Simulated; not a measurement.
# Atomic motion in the optical modes of YRh₃B

YRh₃B, cubic, space group Pm3̄m (No. 221), with a = 4.149 Å. The arrows show how the atoms move in two of the vibrations at the zone centre; half a period later all arrows turn round. Modes computed with PBEsol by linear response (a plane-wave cutoff of 420 eV and 8 × 8 × 8 k-points), at the computed lattice constants.

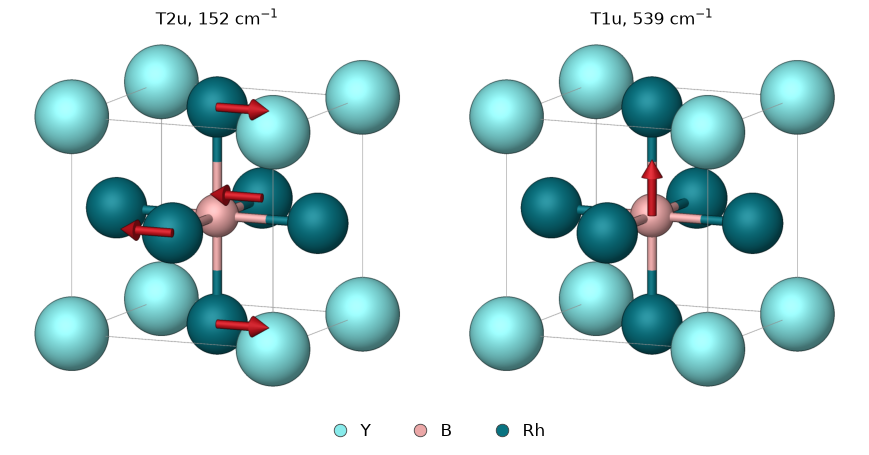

The T2u mode at 152 cm⁻¹ is threefold, so the motion can also point elsewhere; in it only Rh atoms move. The T1u mode at 539 cm⁻¹ is threefold, so the motion can also point elsewhere; in it B has 86 % of the kinetic energy.

Run time: 56 s on 4 threads of Arm Neoverse V1, shared host (DFPT phonons, PBEsol, YBRh3, 5 atoms, k-mesh 8×8×8, cutoff 420 eV).
